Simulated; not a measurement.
Molecular dynamics of C₃H₈MgO₂ (part 1 of 2)

System: C₃H₈MgO₂.
Method: RKS BLYP-d3bj/6-31G*.

The geometry comes from this level: PBE0-D4/def2-TZVP. Figures and captions count atoms from 1; the log counts them from 0 in places.

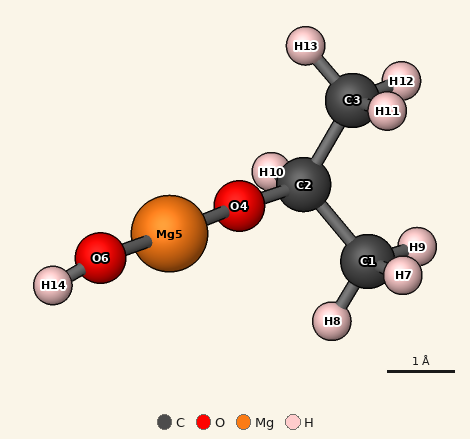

Figure 1. The starting structure (ball-and-stick view, seen at a tilt; atoms are numbered from 1 in the order of the input). Sticks mark near contacts.

Summary:

- outcome: finished
- mean temperature over the second half: 338 K
- trajectory: 20 steps, 20 fs
- ensemble: nve
- temperature in the input: 500 K
- time step: 1 fs
- potential energy (last step): −12778.9641 eV
- mean-field energy (last step): −12778.4278 eV
- dispersion energy (last step): −0.5363 eV
- SCF solution under orbital rotations (last step): stable
- largest force (length of the vector) (last step): 2.918 eV/Å
- dipole moment (last step): 0.30 D
- hardware: 4 threads of Arm Neoverse V2, 23 GiB of memory available, shared host
- wall time: 28 s (CPU time 1.7 min)
- peak memory: 0.16 GiB

Remarks:

So short a trajectory is not equilibrated.

Input:
```yaml
crystal:
  periodic: [false, false, false]
  atoms:
    - {symbol: C, position_ang: [-0.397417, -0.036553, 1.725226]}
    - {symbol: C, position_ang: [0.085109, -0.703275, 0.446359]}
    - {symbol: C, position_ang: [1.602444, -0.672450, 0.348738]}
    - {symbol: O, position_ang: [-0.487675, -0.106324, -0.661108]}
    - {symbol: Mg, position_ang: [-1.090166, 0.852962, -2.009364]}
    - {symbol: O, position_ang: [-1.638076, 1.820339, -3.380231]}
    - {symbol: H, position_ang: [-0.084560, 1.012224, 1.742176]}
    - {symbol: H, position_ang: [-1.487780, -0.070366, 1.782622]}
    - {symbol: H, position_ang: [0.009225, -0.530239, 2.612121]}
    - {symbol: H, position_ang: [-0.226214, -1.761209, 0.482797]}
    - {symbol: H, position_ang: [1.956344, 0.363285, 0.337291]}
    - {symbol: H, position_ang: [2.068614, -1.184861, 1.194780]}
    - {symbol: H, position_ang: [1.933384, -1.158361, -0.571966]}
    - {symbol: H, position_ang: [-2.256131, 2.145629, -4.020543]}
basis:
  gaussian: {orbitals: "6-31G*"}
hamiltonian: {xc: {name: BLYP}, dispersion: d3bj}
md: {timestep: 1 fs, n_steps: 20, ensemble: nve, temperature: 500, initial_velocities: maxwell_boltzmann, seed: 467}
```

Launch command:
```bash
dft run in.yaml --threads 4 --pin off --events-out ev --progress --plain --max-ram 11315MiB
```

Log:
```
Functional definition: BLYP
  name "BLYP"
  cite "Becke, Phys. Rev. A 38, 3098 (1988) doi:10.1103/PhysRevA.38.3098"
  cite "Lee, Yang & Parr, Phys. Rev. B 37, 785 (1988) doi:10.1103/PhysRevB.37.785"
  parameter beta = 0.0042
  parameter a = 0.04918
  parameter b = 0.132
  parameter c = 0.2533
  parameter d = 0.349
  exchange = b88_x(beta = beta)
  correlation = lyp_c(a = a, b = b, c = c, d = d)
1337 factors; their error is unknown
mean field evaluation 1: about -12756.6114 eV, gradient 1.0e2 eV
mean field evaluation 2: about -12604.9001 eV, gradient 2.4e2 eV
mean field evaluation 4: about -12777.7222 eV, gradient 2.2e1 eV
mean field evaluation 8: about -12778.8962 eV, gradient 3.1e-1 eV
mean field evaluation 16: about -12778.7993 eV, gradient 3.2e-3 eV
mean field -12778.79929513 eV, -469.6122123147 hartree, gradient 4.1e-5 eV, S^2 0.000000; 0 other end points of the search recorded, 0 dependent functions left out
the calculation of the forces begins
reference -12778.79969231 eV, -469.6122269108 hartree; 27, 27 occupied and 83, 83 virtual orbitals, 1337 factors
md step     0: t =     0.00 fs  T =   500.0 K  F+E_penalty+E_count = -12779.34656395 eV  E_kin = 0.775560 eV  conserved = -12778.57100396 eV  (30 SCF iters)
these checks for a lower state are left out or cut short: starts, cluster_reference, orbital_swaps, neighbouring_geometries, increment
1337 factors; their error is unknown
mean field -12778.73111158 eV, -469.6097066156 hartree, gradient 1.2e-5 eV, S^2 0.000000; 0 other end points of the search recorded, 0 dependent functions left out
[... from here on the field's lines of each further geometry are left out, up to the last ...]
md step     1: t =     1.00 fs  T =   458.3 K  F+E_penalty+E_count = -12779.27840770 eV  E_kin = 0.710891 eV  conserved = -12778.56751717 eV  (31 SCF iters, 3 dispersion substeps)
md step     2: t =     2.00 fs  T =   370.5 K  F+E_penalty+E_count = -12779.13076297 eV  E_kin = 0.574636 eV  conserved = -12778.55612656 eV  (31 SCF iters, 3 dispersion substeps)
md step     3: t =     3.00 fs  T =   326.1 K  F+E_penalty+E_count = -12779.06180398 eV  E_kin = 0.505845 eV  conserved = -12778.55595945 eV  (31 SCF iters, 3 dispersion substeps)
md step     4: t =     4.00 fs  T =   334.5 K  F+E_penalty+E_count = -12779.08167737 eV  E_kin = 0.518781 eV  conserved = -12778.56289607 eV  (31 SCF iters, 3 dispersion substeps)
md step     5: t =     5.00 fs  T =   339.3 K  F+E_penalty+E_count = -12779.09070136 eV  E_kin = 0.526276 eV  conserved = -12778.56442548 eV  (31 SCF iters, 3 dispersion substeps)
md step     6: t =     6.00 fs  T =   316.2 K  F+E_penalty+E_count = -12779.05251697 eV  E_kin = 0.490452 eV  conserved = -12778.56206465 eV  (31 SCF iters, 3 dispersion substeps)
md step     7: t =     7.00 fs  T =   283.9 K  F+E_penalty+E_count = -12778.99832005 eV  E_kin = 0.440286 eV  conserved = -12778.55803431 eV  (31 SCF iters, 3 dispersion substeps)
md step     8: t =     8.00 fs  T =   279.5 K  F+E_penalty+E_count = -12778.98905921 eV  E_kin = 0.433600 eV  conserved = -12778.55545965 eV  (32 SCF iters, 3 dispersion substeps)
md step     9: t =     9.00 fs  T =   325.1 K  F+E_penalty+E_count = -12779.06208052 eV  E_kin = 0.504214 eV  conserved = -12778.55786693 eV  (32 SCF iters, 3 dispersion substeps)
md step    10: t =    10.00 fs  T =   398.7 K  F+E_penalty+E_count = -12779.18170344 eV  E_kin = 0.618410 eV  conserved = -12778.56329378 eV  (32 SCF iters, 3 dispersion substeps)
md step    11: t =    11.00 fs  T =   451.2 K  F+E_penalty+E_count = -12779.26711770 eV  E_kin = 0.699803 eV  conserved = -12778.56731445 eV  (32 SCF iters, 3 dispersion substeps)
md step    12: t =    12.00 fs  T =   445.8 K  F+E_penalty+E_count = -12779.25881733 eV  E_kin = 0.691560 eV  conserved = -12778.56725700 eV  (32 SCF iters, 3 dispersion substeps)
md step    13: t =    13.00 fs  T =   388.3 K  F+E_penalty+E_count = -12779.16379133 eV  E_kin = 0.602257 eV  conserved = -12778.56153392 eV  (32 SCF iters, 3 dispersion substeps)
md step    14: t =    14.00 fs  T =   329.2 K  F+E_penalty+E_count = -12779.06724040 eV  E_kin = 0.510577 eV  conserved = -12778.55666361 eV  (32 SCF iters, 3 dispersion substeps)
md step    15: t =    15.00 fs  T =   307.5 K  F+E_penalty+E_count = -12779.03647603 eV  E_kin = 0.477039 eV  conserved = -12778.55943750 eV  (32 SCF iters, 3 dispersion substeps)
md step    16: t =    16.00 fs  T =   306.1 K  F+E_penalty+E_count = -12779.03701466 eV  E_kin = 0.474789 eV  conserved = -12778.56222610 eV  (32 SCF iters, 3 dispersion substeps)
md step    17: t =    17.00 fs  T =   296.7 K  F+E_penalty+E_count = -12779.02249795 eV  E_kin = 0.460163 eV  conserved = -12778.56233469 eV  (32 SCF iters, 3 dispersion substeps)
md step    18: t =    18.00 fs  T =   273.8 K  F+E_penalty+E_count = -12778.98550609 eV  E_kin = 0.424622 eV  conserved = -12778.56088445 eV  (32 SCF iters, 3 dispersion substeps)
md step    19: t =    19.00 fs  T =   252.8 K  F+E_penalty+E_count = -12778.94974670 eV  E_kin = 0.392115 eV  conserved = -12778.55763179 eV  (31 SCF iters, 3 dispersion substeps)
the calculation of the forces begins
reference -12778.42780633 eV, -469.5985603530 hartree; 27, 27 occupied and 83, 83 virtual orbitals, 1337 factors
1337 factors; their error is unknown
mean field evaluation 192: about -12778.5231 eV, gradient 2.8e-1 eV
mean field -12778.42739873 eV, -469.5985453742 hartree, gradient 3.9e-5 eV, S^2 0.000000; 1 other end points of the search recorded, 0 dependent functions left out
the calculation of the forces begins
reference -12778.42780633 eV, -469.5985603530 hartree; 27, 27 occupied and 83, 83 virtual orbitals, 1337 factors
md step    20: t =    20.00 fs  T =   262.6 K  F+E_penalty+E_count = -12778.96364971 eV  E_kin = 0.407314 eV  conserved = -12778.55633566 eV  (31 SCF iters, 3 dispersion substeps)
```

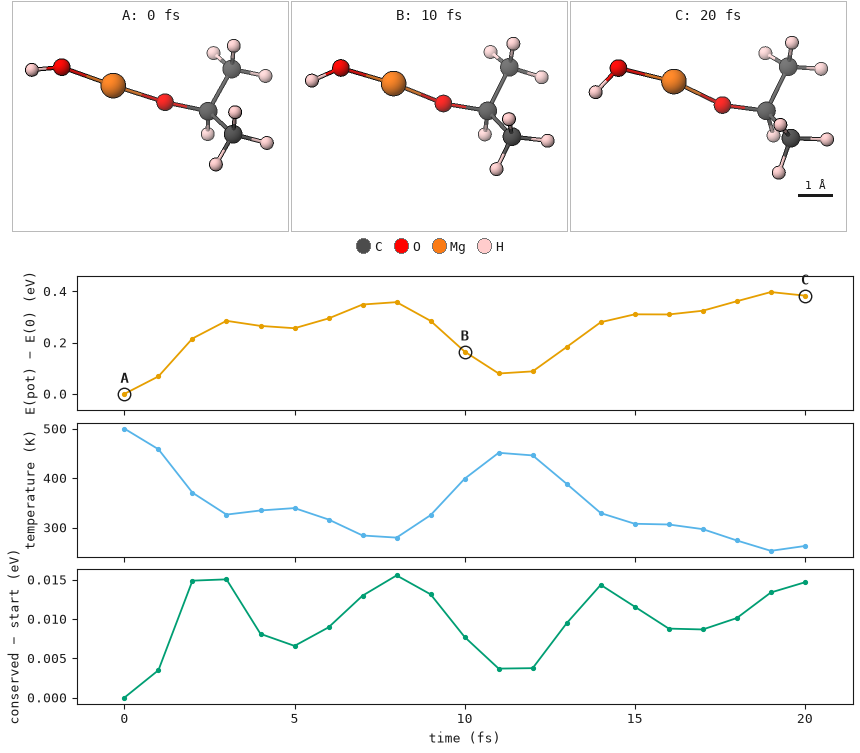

Figure 2. Frames of the molecular dynamics (ball-and-stick, seen at a tilt) above the curves, on which the letters mark them. The trajectory kept here has 21 frames over 20 fs. The temperature starts at 500 K, ranges from 253 to 500 K and averages 338 K over the second half. The potential energy ends 0.383 eV above its first value. The conserved quantity stays within 0.016 eV. After an unweighted best fit of the last frame on the first, the root-mean-square displacement is 0.26 Å, and H7 has moved furthest (0.51 Å).

```
Total energy: -12778.96405730 eV, -469.6182672129 hartree
Atom 0 at    -0.497090    -0.021613     1.783416 Å, force     0.438747    -0.878083    -0.876542 eV/Å
Atom 1 at     0.091101    -0.683858     0.448096 Å, force    -0.245551    -1.870068     2.226194 eV/Å
Atom 2 at     1.645083    -0.704900     0.247007 Å, force    -0.902151    -0.761734    -0.277279 eV/Å
Atom 3 at    -0.571509    -0.129462    -0.636510 Å, force     0.336053    -0.888674     0.443175 eV/Å
Atom 4 at    -0.961287     0.924620    -1.989982 Å, force    -0.176921     0.165711    -0.320664 eV/Å
Atom 5 at    -1.674496     1.786303    -3.415541 Å, force    -1.181515     0.044300    -0.511582 eV/Å
Atom 6 at    -0.606192     1.047530     1.620989 Å, force     0.396780     0.649112     0.269862 eV/Å
Atom 7 at    -1.522231    -0.392043     1.947218 Å, force    -0.009221    -0.152771    -0.135754 eV/Å
Atom 8 at     0.092874    -0.308284     2.673097 Å, force     0.064589     0.366740    -0.060382 eV/Å
Atom 9 at    -0.138625    -1.851582     0.688165 Å, force    -0.025088     1.777908    -1.158991 eV/Å
Atom 10 at     2.077592     0.260482     0.239075 Å, force     0.457295     1.744096    -0.174231 eV/Å
Atom 11 at     2.244459    -1.264205     0.976205 Å, force    -0.367730    -0.362026     0.340041 eV/Å
Atom 12 at     1.814616    -1.164395    -0.741493 Å, force     0.096979    -0.012397    -0.013376 eV/Å
Atom 13 at    -2.640293     1.645537    -3.643171 Å, force     1.117733     0.177886     0.249530 eV/Å
Dipole moment:    -0.029336     0.017690     0.053277 e Å
```

Trajectory as extended XYZ (Å, eV, eV/Å), 15 of the 21 frames kept, from step=0 to step=20:
```
14
Properties=species:S:1:pos:R:3:forces:R:3 step=0 time_fs=0.0 energy=-12779.34656 temperature=500.0
C    -0.3974   -0.0366    1.7252   -0.1087   0.1003   0.2163
C     0.0851   -0.7033    0.4464    0.0742  -0.3262   0.2491
C     1.6024   -0.6724    0.3487    0.2590  -0.0185  -0.0340
O    -0.4877   -0.1063   -0.6611   -0.2638   0.1198  -0.4238
Mg   -1.0902    0.8530   -2.0094   -0.0818   0.0520  -0.0541
O    -1.6381    1.8203   -3.3802    0.6276  -0.0548   0.3209
H    -0.0846    1.0122    1.7422    0.0843   0.3326   0.0131
H    -1.4878   -0.0704    1.7826   -0.3519   0.0090   0.0289
H     0.0092   -0.5302    2.6121    0.1194  -0.1466   0.3010
H    -0.2262   -1.7612    0.4828   -0.0973  -0.3436   0.0166
H     1.9563    0.3633    0.3373    0.1230   0.3204  -0.0123
H     2.0686   -1.1849    1.1948    0.1725  -0.1633   0.2652
H     1.9334   -1.1584   -0.5720    0.1248  -0.1438  -0.2979
H    -2.2561    2.1456   -4.0205   -0.6813   0.2627  -0.5889
14
Properties=species:S:1:pos:R:3:forces:R:3 step=1 time_fs=1.0 energy=-12779.27841 temperature=458.3
C    -0.4043   -0.0367    1.7262    0.0678   0.3906   0.3173
C     0.0849   -0.7031    0.4509    0.6293   1.3063  -0.1111
C     1.6046   -0.6750    0.3394    0.3754   0.7438   0.1455
O    -0.4913   -0.1086   -0.6600   -0.3298   0.3223  -0.5160
Mg   -1.0835    0.8567   -2.0087   -0.0451  -0.0260   0.0672
O    -1.6382    1.8154   -3.3774    0.0136   0.3292  -0.3901
H    -0.0965    1.0236    1.7597   -0.1204   0.0628  -0.1664
H    -1.4937   -0.1046    1.7819   -0.3142   0.1009   0.0707
H     0.0197   -0.4944    2.6222    0.1023  -0.3337   0.3215
H    -0.2255   -1.7089    0.4483   -0.5169  -2.0518   0.2511
H     1.9719    0.3896    0.3218   -0.1579  -0.6126   0.1000
H     2.0417   -1.2062    1.1916    0.3259  -0.0261   0.2041
H     1.9388   -1.1597   -0.5801    0.0742  -0.1614  -0.3060
H    -2.2854    2.1309   -4.0184   -0.1042  -0.0442   0.0123
14
Properties=species:S:1:pos:R:3:forces:R:3 step=3 time_fs=3.0 energy=-12779.06180 temperature=326.1
C    -0.4178   -0.0360    1.7290    0.2041   0.5840   0.8244
C     0.0864   -0.6987    0.4595    0.9406   2.1345  -0.7103
C     1.6100   -0.6780    0.3213    0.5135   1.0667   0.4497
O    -0.4992   -0.1124   -0.6586   -0.3634   0.6441  -0.5397
Mg   -1.0703    0.8641   -2.0074    0.0038  -0.1331   0.2414
O    -1.6388    1.8065   -3.3729   -0.9415   0.8343  -1.3913
H    -0.1257    1.0456    1.7884   -0.4337  -0.3580  -0.4738
H    -1.5129   -0.1692    1.7829    0.0842   0.2926   0.1423
H     0.0427   -0.4333    2.6503   -0.1142  -0.4696  -0.0262
H    -0.2417   -1.6747    0.3880   -0.6298  -2.9614   0.5748
H     1.9968    0.4187    0.2948   -0.4204  -1.5096   0.2740
H     1.9983   -1.2479    1.1896    0.4876   0.3407  -0.1431
H     1.9510   -1.1668   -0.6042   -0.1139  -0.0482  -0.0426
H    -2.3415    2.0976   -4.0086    0.7831  -0.4169   0.8203
```
